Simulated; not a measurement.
## CH3Se (charge −1): single-point calculation

CH3Se, charge −1, SMILES [CH2-][SeH], computed with RHF-CCSD(T), frozen core/def2-TZVPPD.

The geometry is a minimum found at another level. The geometry comes from this level: PBE0-D4/def2-TZVPD.

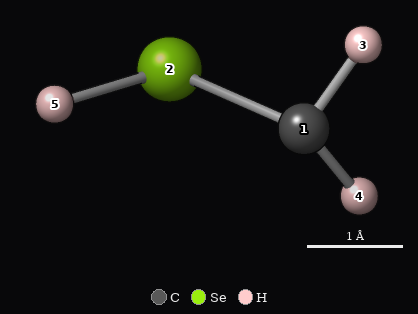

**Figure 1.** The structure as given in the input (ball-and-stick view, seen at a tilt; atoms are numbered from 1 in the order of the input). Bond lengths as drawn: C–H 1.10 Å, C–Se 1.94 Å and H–Se 1.49 Å.

The input
```yaml
crystal:
  periodic: [false, false, false]
  atoms:
    - {symbol: C, position_ang: [-0.556813, -0.445381, 0.098705]}
    - {symbol: Se, position_ang: [1.045047, 0.619002, -0.147112]}
    - {symbol: H, position_ang: [-0.440891, -0.919513, 1.083208]}
    - {symbol: H, position_ang: [-0.504829, -1.228311, -0.670587]}
    - {symbol: H, position_ang: [0.457495, 1.974203, -0.364214]}
basis:
  gaussian: {orbitals: "def2-TZVPPD.json"}
total_charge: -1
correlation: {method: ccsd_t}
```

Hardware: 2 threads of Arm Neoverse V1, 23 GiB of memory available, shared host.

Command:
```bash
dft run in.yaml --threads 2 --pin off --events-out ev --progress --plain --max-ram 4352MiB
```

What the program printed
```
Functional definition: HF
  name "HF"
  cite "Fock, Z. Phys. 61, 126 (1930) doi:10.1007/BF01340294"
  parent pbe
  exchange = exact_x
  correlation = 0
856 factors; integrals over basis functions are off by at most 8.1e-4 eV
mean field evaluation 1: about -66378.0946 eV, gradient 1.9e1 eV
mean field evaluation 2: about -66378.1763 eV, gradient 1.9e1 eV
mean field evaluation 4: about -66379.3812 eV, gradient 2.7e0 eV
mean field evaluation 8: about -66379.4200 eV, gradient 3.0e-1 eV
mean field evaluation 16: about -66378.0941 eV, gradient 1.9e1 eV
mean field -66379.42180720 eV, -2439.3987578263 hartree, gradient 2.0e-6 eV, S^2 0.000000; 0 other end points of the search recorded, 0 dependent functions left out
10 core orbitals not correlated: weight in the atoms' cores, before any rotation towards them, 1.000 or more for the frozen orbitals, at most 0.000 for the correlated occupied ones
reference -66379.42180720 eV, -2439.3987578263 hartree; 12, 12 occupied and 123, 123 virtual orbitals, 856 factors
second order -12.95294085 eV of doubles, -0.00000000 eV of singles
cycle   1  -13.01535762 eV  change   -6.2e-2 eV  update   8.2e-2
cycle   2  -13.36758720 eV  change   -3.5e-1 eV  update   2.4e-2
cycle   3  -13.42236870 eV  change   -5.5e-2 eV  update   1.3e-2
cycle   4  -13.41528050 eV  change    7.1e-3 eV  update   4.5e-3
cycle   5  -13.41437584 eV  change    9.0e-4 eV  update   2.9e-3
cycle   6  -13.41488011 eV  change   -5.0e-4 eV  update   1.4e-3
cycle   7  -13.41449845 eV  change    3.8e-4 eV  update   6.6e-4
cycle   8  -13.41446225 eV  change    3.6e-5 eV  update   3.2e-4
cycle   9  -13.41462249 eV  change   -1.6e-4 eV  update   1.5e-4
cycle  10  -13.41459748 eV  change    2.5e-5 eV  update   6.0e-5
cycle  11  -13.41458069 eV  change    1.7e-5 eV  update   3.0e-5
```

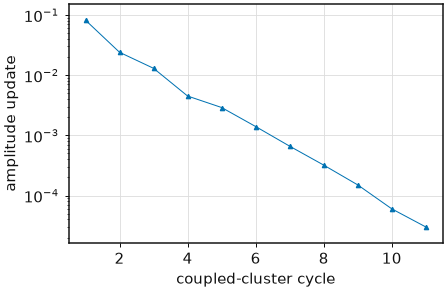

**Figure 2.** Convergence of the coupled-cluster equations: amplitude update against the coupled-cluster cycle. The residual falls at every step.

```
perturbative correction -0.56772038 eV, -0.0208633392 hartree
Total energy: -66393.40410827 eV, -2439.9125979132 hartree
```

Results in brief

```tsv
quantity	value
outcome	converged
total energy	−66393.4041 eV
mean-field energy	−66379.4218 eV
CCSD correlation	−13.4146 eV
(T) correction	−0.5677 eV
T1 diagnostic	0.012
SCF solution under orbital rotations	stable
wall time	22 s (CPU time 42 s)
peak memory	0.88 GiB
```
